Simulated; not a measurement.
# The complex As_S-Pd_Ga in Ga2S3 (Cc) at charge −2, part 2 of 2

One charge state (−2) of a complex in Ga2S3 (Cc), run in a cell of 40 host atoms with 1 S and 1 Ga taken out and 1 As and 1 Pd put in.

Plane-wave PAW DFT, LDA; relaxation and single points of a defect supercell at fixed charge in a uniform background.

So far: The structure; Relaxing the atoms, LDA.

## 2. Relaxing the atoms, LDA (continued)

Level of this step: plane-wave PAW DFT, LDA; relaxation of all atoms of a defect supercell at fixed charge in a uniform background.

The steps of the relaxation:

| step | energy less that of the first step (eV) | largest force component (eV/Å) |
| --- | --- | --- |
| 1 | 0.0000 | 1.9898 |
| 2 | -1.4657 | 0.7729 |
| 3 | -1.6676 | 0.6125 |
| 4 | -1.9572 | 0.4969 |
| 5 | -2.0807 | 0.2713 |
| 6 | -2.1631 | 0.2437 |
| 7 | -2.1930 | 0.1879 |
| 8 | -2.2154 | 0.1327 |
| 9 | -2.2266 | 0.0854 |
| 10 | -2.2379 | 0.0708 |
| 11 | -2.2571 | 0.2116 |
| 12 | -2.2669 | 0.1825 |
| 13 | -2.2759 | 0.1418 |
| 14 | -2.2803 | 0.1229 |
| 15 | -2.2840 | 0.0844 |
| 16 | -2.2877 | 0.0868 |
| 17 | -2.2893 | 0.0754 |
| 18 | -2.2901 | 0.0288 |
| 19 | -2.2902 | 0.0254 |
| 20 | -2.2906 | 0.0164 |

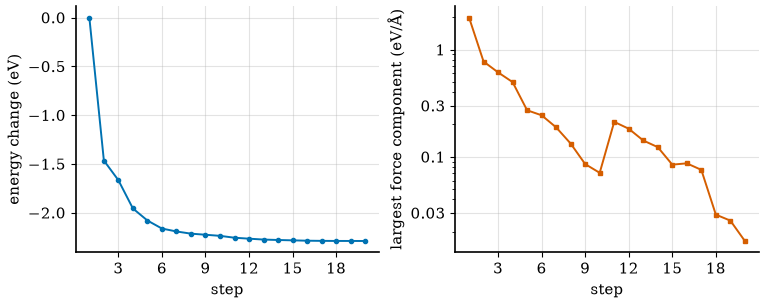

Energy and largest force along the relaxation.

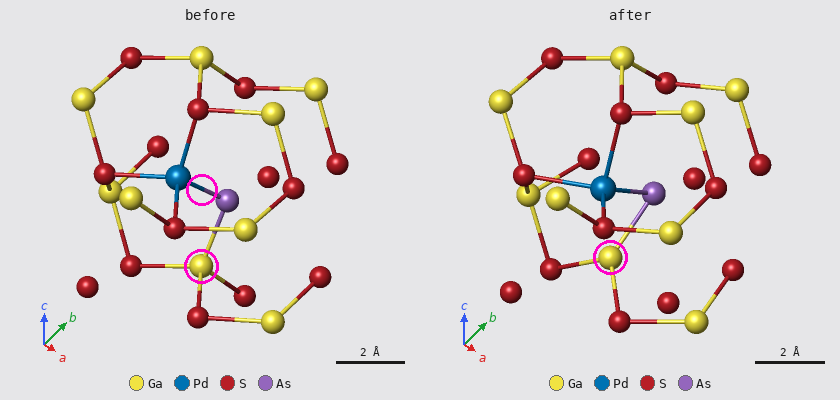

Before and after: the atoms that start within 5 Å of the centre. Ga7, which moves most, is ringed if it is among them. A ring with no atom in it marks the empty centre. Bonds to atoms that aren't drawn are left out.

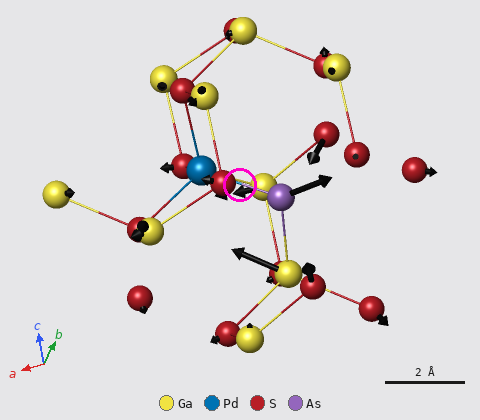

Displacements in the relaxation from the typed sites near the centre, exaggerated, the mean shift taken out; the longest in the cell stands for 0.74 Å. A ring marks the centre wherever it is empty. Bonds to atoms that aren't drawn are left out.

The atoms that moved most (Å, from the sites as typed, ahead of the random displacement, the mean shift of all atoms taken out):

| atom | dx | dy | dz | length |
| --- | --- | --- | --- | --- |
| Ga7 | 0.051 | 0.713 | -0.186 | 0.739 |
| As36 | 0.411 | -0.522 | -0.163 | 0.684 |
| S38 | -0.375 | 0.135 | 0.397 | 0.563 |
| S39 | 0.214 | 0.088 | -0.367 | 0.434 |
| Pd16 | -0.200 | -0.350 | 0.002 | 0.403 |
| Ga2 | -0.157 | 0.257 | 0.004 | 0.302 |
| Ga10 | -0.100 | 0.168 | 0.145 | 0.244 |
| S32 | 0.061 | 0.007 | 0.208 | 0.216 |

Final coordinates:

```xyz
40
Lattice="-3.5567 6.2935 5.9533 7.3733 0.0000 5.9176 10.9300 6.2935 -0.0358" Properties=species:S:1:pos:R:3 pbc="T T T"
Ga    1.8646    3.5596    2.2258
Ga    7.2003    6.9917    2.2203
Ga    3.8666    6.7587    8.1688
Ga    9.2983    9.9003    8.0410
Ga   11.0875    2.6355    5.1674
Ga   16.5687    5.7731    5.2578
Ga    5.6300    6.5875    5.0063
Ga   10.9938    9.1062    5.1542
Ga    3.7371    0.6161    2.1829
Ga    9.0234    3.9306    2.3072
Ga    5.4930    3.7349    7.9924
Ga   10.9973    6.9205    8.0143
Ga    7.2439    2.4799    5.2536
Ga   12.8955    5.6556    5.1454
Ga    1.9469    5.6713    5.1272
Pd    7.1456    8.4958    5.1404
S    -0.0601    2.5451    2.9002
S     5.3678    5.7367    2.8734
S     1.9625    5.6988    8.8960
S     7.3296    8.9951    8.8599
S     9.1693    3.6230    5.8661
S    14.6463    6.9023    5.8389
S     3.5718    7.0462    5.8977
S     9.0518    9.9429    5.8319
S     7.2325    2.6200    2.9518
S    12.7968    5.7872    2.8645
S     9.1183    5.7920    8.7399
S    14.5126    9.1312    8.7763
S     5.3513    3.4751    5.7913
S    11.0269    6.8619    5.7388
S     0.0183    6.7138    5.8388
S     5.5036    9.9650    6.0344
S     7.5142    0.4137    5.9526
S    12.7881    3.6767    6.0727
S     1.9565    3.6544    5.9455
As    7.7941    6.3072    5.8288
S     3.6778    2.6343    3.0393
S     8.7865    5.9134    3.4129
S     5.8188    5.8670    8.6021
S    10.9906    8.8734    9.0096
```

The largest force component ends at 0.0164 eV/Å, within the tolerance of 0.02 eV/Å. The energy fell by 2.29 eV, counted from the randomly displaced start.

The atoms nearest to the centre after the run:

| atom | distance (Å) |
| --- | --- |
| Pd16 | 0.807 |
| As36 | 1.624 |
| Ga7 | 2.192 |
| S24 | 2.725 |
| S32 | 2.838 |
| S28 | 3.014 |
| S38 | 3.244 |
| Ga2 | 3.466 |
| S20 | 3.479 |

## 3. Single point

The relaxed structure is kept and the sampling changed to a 2×2×2 shifted mesh. This run also reports how far each state near the gap is spread.

The sampling is now a 2×2×2 shifted mesh.

File qm2.point/input.yaml:

```yaml
crystal:
  checkpoint: "../qm2.relax_smeared.run"
  host: checkpoint
total_charge: -2
basis:
  ecutwfc: 420
  xc_grid: 2
hamiltonian:
  xc: lda
kpoints:
  mp_grid: { grid: [2, 2, 2], shift: [0.5, 0.5, 0.5] }
scf:
  occupations: { method: fermi_dirac, width: 0.01 }
  max_iter: 60
output:
  forces: true
  eigenvalues: true
  charged_corrections:
    epsilon: [[6.45, 0.0, -0.06], [0.0, 6.55, 0.0], [-0.06, 0.0, 6.7]]
    static_epsilon: [[9.5, 0.0, -1.74], [0.0, 9.36, 0.0], [-1.74, 0.0, 12.67]]
    defect_position: [0.605688, 0.336984, 0.640675]
  eigenstates: { localisation: true }
  populations: true
  band_densities: [{ bands: [v1, v1] }, { bands: [c1, c1] }]
  write_density: true
  write_potential: true
  volumetric_format: npy
checkpoint:
  write: "../qm2.point.run"
  compress: false
  write_wavefunctions: false
  write_every: 100000
```

On the command line:

```
$ dft run input.yaml --threads 4 --pin off --max-ram 6594MiB --backend cpu --events-out ev --progress --plain --runs-dir out
```

Numbers of over 12 decimals in the logs are rounded to 6 here.

The log of the run:

```text
[...]
crystal.checkpoint: the structure is that of <dir>, a `relax` run, at its step 20: its result, under lda at a charge of -2 e; 40 atoms read, 0 with a starting moment; no density is read with it (checkpoint.read); crystal.structure_sha256 for this input is
[...]
Crystal: 40 atoms, lattice volume = 817.433 Å³
Basis set: ecut = 420 eV, 15993 PW (Γ), exchange–correlation on 128×128×180 points (8 copies of the dense FFT grid, shifted against one another)
Bands: 224, of which v1, the nominal top of the filled ones, is band 184 counted from 1 (183 counted from 0)
Symmetry: 1 space group operations
[...]
k-points: 4 of 8 (time reversal used)
[...]
SCF iter   1: F=—  HF=-87232.716529 eV  |F-HF|=—  |Δ(HF+E_count)|=         —  Δρ=2.35e-2  dr2=3.58e0  ethr=1.77e-3  ⟨swp⟩=6.0  Hψ=3407  notcnv=0  defer=8
[...]
SCF iter  11: F=-87231.544206 eV  HF=-87231.544207 eV  |F-HF|=4.84e-8  |Δ(HF+E_count)|=   3.66e-8  Δρ=2.04e-6  dr2=4.65e-8  ethr=2.72e-11  ⟨swp⟩=14.8  Hψ=6977  notcnv=0
SCF 1 converged in 11 iterations: F = -87231.544206 eV  dr2 = 4.65e-8
[...]
SCF converged after 11 iterations
Free energy (F): -87231.544206 eV
[...]
Internal energy: -87231.544206 eV  (E = F + TS)
E sigma→0 (E₀):  -87231.544206 eV
Fermi energy:    7.632657 eV
[...]
--- Forces (eV/Å), atoms counted from 1 ---
  atom   1  Ga    -0.01673246    -0.02618791     0.02059352
  atom   2  Ga    -0.00983639     0.04039668     0.00874759
  [... 1 atom left out ...]
  atom   4  Ga     0.03675192    -0.00050700     0.01298068
  [... 2 atoms left out ...]
  atom   7  Ga     0.02046790    -0.09051454     0.07416260
  [... 8 atoms left out ...]
  atom  16  Pd     0.00845230    -0.04926740     0.29073380
  [... 3 atoms left out ...]
  atom  20  S      0.00395948    -0.11376555    -0.00005974
  [... 3 atoms left out ...]
  atom  24  S      0.10990871     0.14174333     0.02535665
  [... 3 atoms left out ...]
  atom  28  S     -0.05322410     0.05006653    -0.17905422
  [... 3 atoms left out ...]
  atom  32  S     -0.24245356     0.14172452    -0.10402527
  [... 3 atoms left out ...]
  atom  36  As     0.06727458     0.08054872    -0.08944694
  [... 1 atom left out ...]
  atom  38  S      0.14822560    -0.13788668    -0.02780202
  [... 2 atoms left out ...]
  max |Σ_I F_I| component: 7.13e-5 eV/Å
[...]
F Makov-Payne    = n/a  (the rows are of the electrons' constant alone; dft place-levels tells what screens the charge)
[...]
--- Band table (eV) ---
[...]
[... further k-points left out ...]
--- Löwdin populations: 40 sites ---
  site symbol       q [e]
     0     Ga     12.7797
     1     Ga     12.7951
  [... 1 atom left out ...]
     3     Ga     12.7922
  [... 2 atoms left out ...]
     6     Ga     13.0825
  [... 8 atoms left out ...]
    15     Pd     17.2470
  [... 3 atoms left out ...]
    19      S      6.1018
  [... 3 atoms left out ...]
    23      S      6.2676
  [... 3 atoms left out ...]
    27      S      6.2462
  [... 3 atoms left out ...]
    31      S      6.2392
  [... 3 atoms left out ...]
    35     As     15.1588
  [... 1 atom left out ...]
    37      S      6.1372
  [... 2 atoms left out ...]
  spilling = 0.005174 (of n_electrons = 368.000000)
--- Band densities, each state counted as filled ---
  window                                       electrons  max residual (eV)  cut levels
  bands: [v1, v1]                               2.000000             3.4e-9           0
  bands: [c1, c1]                               2.000000             1.7e-4           0
```

Elapsed: 49 s, on 4 threads of Arm Neoverse V2, shared host; peak memory 3.4 GiB; 3.2 min of CPU time.

Under LDA at a 2×2×2 shifted mesh the largest force component on this structure is 0.29 eV/Å, so it isn't at rest in these settings.

States next to the filling edge at the first k-point, on the run's own zero (eigenstates.tsv). The participation number counts the atoms that a state is spread over, of 40; bands count from 0.

| spin | band | energy (eV) | occupation | participation | largest share on | share |
| --- | --- | --- | --- | --- | --- | --- |
| both | 178 | 5.739 | 2.00 | 9.2 | S33 | 0.23 |
| both | 179 | 5.941 | 2.00 | 11.4 | S34 | 0.17 |
| both | 180 | 6.030 | 2.00 | 10.4 | Pd16 | 0.26 |
| both | 181 | 6.263 | 2.00 | 5.8 | Pd16 | 0.37 |
| both | 182 | 6.691 | 2.00 | 7.4 | Pd16 | 0.31 |
| both | 183 | 7.097 | 2.00 | 6.7 | As36 | 0.32 |
| both | 184 | 8.133 | 0.00 | 7.1 | As36 | 0.32 |
| both | 185 | 8.665 | 0.00 | 26.1 | Ga9 | 0.09 |
| both | 186 | 8.711 | 0.00 | 27.7 | Ga7 | 0.07 |
| both | 187 | 8.882 | 0.00 | 24.5 | Ga3 | 0.09 |
| both | 188 | 8.953 | 0.00 | 31.5 | Ga13 | 0.06 |

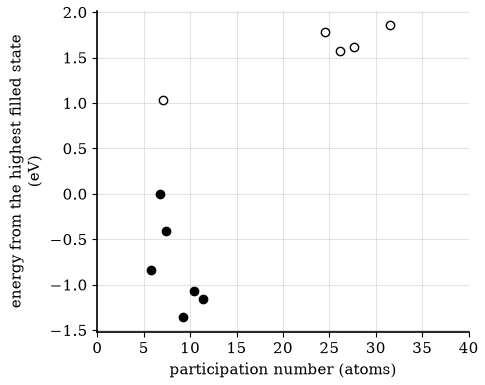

States next to the filling edge at the first k-point: energy against spread. Filled marks are occupied, open marks empty.

Under LDA at the first k-point of a 2×2×2 shifted mesh, the highest filled state is spread over 7 of 40 atoms, and the lowest empty one, 1.04 eV above it, is spread over 7 of 40 atoms.

Valence electrons by atom (Löwdin), nearest atoms first, with the excess over far atoms of the same element, which can also hold differences between inequivalent host sites (the log counts sites from 0):

| atom | distance from the centre (Å) | electrons | excess |
| --- | --- | --- | --- |
| Pd16 | 0.81 | 17.247 | - |
| As36 | 1.62 | 15.159 | - |
| Ga7 | 2.19 | 13.082 | 0.285 |
| S24 | 2.72 | 6.268 | 0.121 |
| S32 | 2.84 | 6.239 | 0.092 |
| S28 | 3.01 | 6.246 | 0.099 |
| S38 | 3.24 | 6.137 | -0.010 |
| Ga2 | 3.47 | 12.795 | -0.002 |

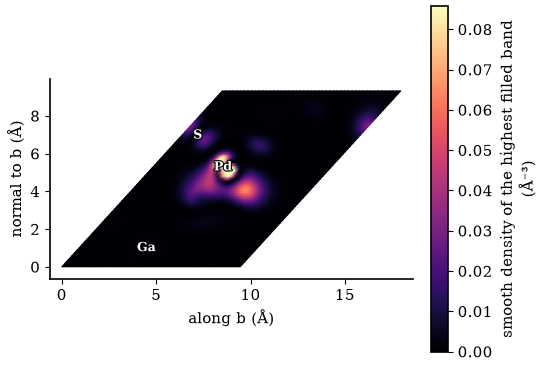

Smooth density of the highest filled band in the bc plane at fractional x = 0.606, through the centre, with atoms of Ga and Pd and S within 0.45 Å of it.

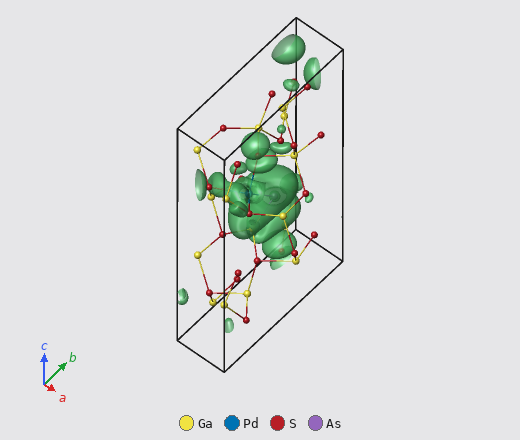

Surface of smooth density of the highest filled band = 0.0075 Å⁻³, which holds about 70 % of the integral of its size.

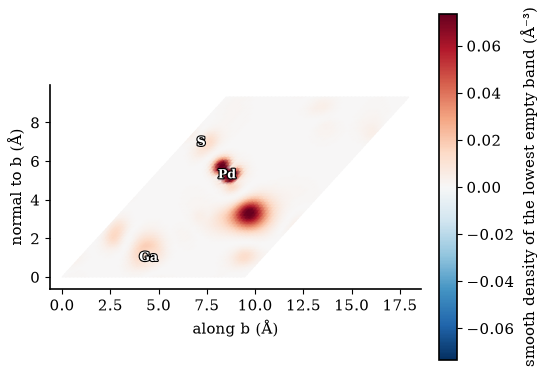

Smooth density of the lowest empty band in the bc plane at fractional x = 0.606, through the centre, with atoms of Ga and Pd and S within 0.45 Å of it.

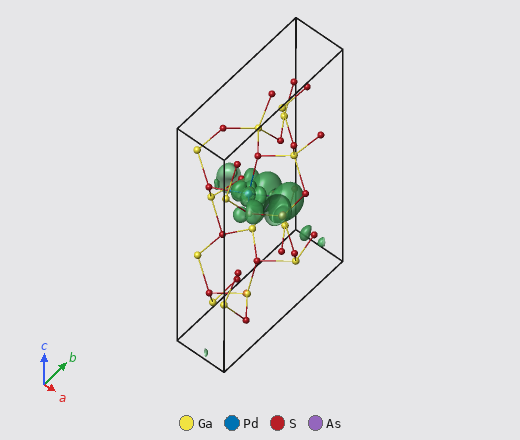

Surfaces of smooth density of the lowest empty band = ±0.02 Å⁻³, which hold about 50 % of the integral of its size. The two colours are the two signs.

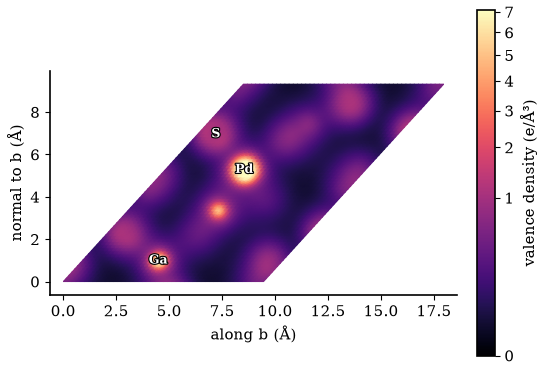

Valence density in the bc plane at fractional x = 0.606, through the centre, with atoms of Ga and Pd and S within 0.45 Å of it. It is the smooth field of the valence electrons, not physical close to the nuclei. The colour scale is stretched toward low values.

From the caveats of place-levels on the LDA run of this state at a 2×2×2 shifted mesh, each cut to its opening words:

- charge −2: how wide its charge is, is not read beside other atoms or cores, and a band state would take no correction
- charge −2: its alignment with the host at atomic sites is doubtful: the mean over the far sites moves by +0.0517 eV from their farther parts to their nearer, more than [...]
- charge −2: the host's ions (past the first shell or, of a walk that freed a part, those that it held) aren't shown at rest: they stand up to 0.550 Å off their sites, 1.08 [...]
- charge −2: the far atoms show a dipole or second moment of the defect's charge, for which the correction takes or leaves out 0.095 eV: further moments aren't read, and [...]
- charge −2: its sublattices stand up to 0.1106 Å off the host's, which by the two runs' forces adds about +0.02 eV to its energy against the host's, and moves the band [...]

## 4. Summary of results

```yaml
charge: −2
total_moment: none, the run has no spin polarisation
energy_gained_in_the_first_finished_relaxation_of_this_state_as_set_up: 2.29 eV, from the randomly displaced start
largest_displacement_from_the_ideal_sites: 0.74 Å
atoms_nearest_to_the_centre: Pd 0.81, As 1.62, Ga 2.19, S 2.72, S 2.84, S 3.01 Å
correction_by_place_levels_image_charge_and_alignment_lda: 0.16 eV
highest_filled_state_at_the_first_k_point: spread over 7 of 40 atoms
lowest_empty_state_at_the_first_k_point: 1.04 eV above it, spread over 7 of 40 atoms
```

What this shows: At charge −2 the cell relaxes by 2.29 eV from its start (a figure that depends in part on that start) in its first finished relaxation; after the last one (LDA) atoms stand up to 0.74 Å from the ideal sites; at the first k-point the highest filled state is spread over 7 of 40 atoms and the lowest empty one lies 1.04 eV above it. place-levels (LDA) holds charge −2 at 0 μB, and puts (−1/−2) at 1.57 eV above the valence top, with a gap of 1.82 eV. The energy fell by 2.291 eV from the randomly displaced start; against the sites as typed, Ga7 ends farthest off, by 0.74 Å, once the mean shift is taken out. Fixed occupations did not converge here, and a width of 0.01 eV did. Keep in mind: LDA makes the gap too small and tends to spread out bound carriers; spin–orbit coupling, which can matter with heavy atoms, is left out; force components of up to 0.29 eV/Å remain in a run at the final settings.

[Logs are printed without paths, hosts, clocks, repeated set-up lines and the standing remarks that a program may print on its own settings, such as how far it seeks lower states.]

[Hosts, paths, dates, database ids (printed as entryN), source tags and the programs' standing remarks are cut or masked in the printed files.]

[A defect's name tells the site on which it was built; relaxed atoms can leave that site.]

[For some hosts the program warned that the k-mesh of the response run may be too coarse for force constants and the static dielectric constant; such warnings are not shown here.]
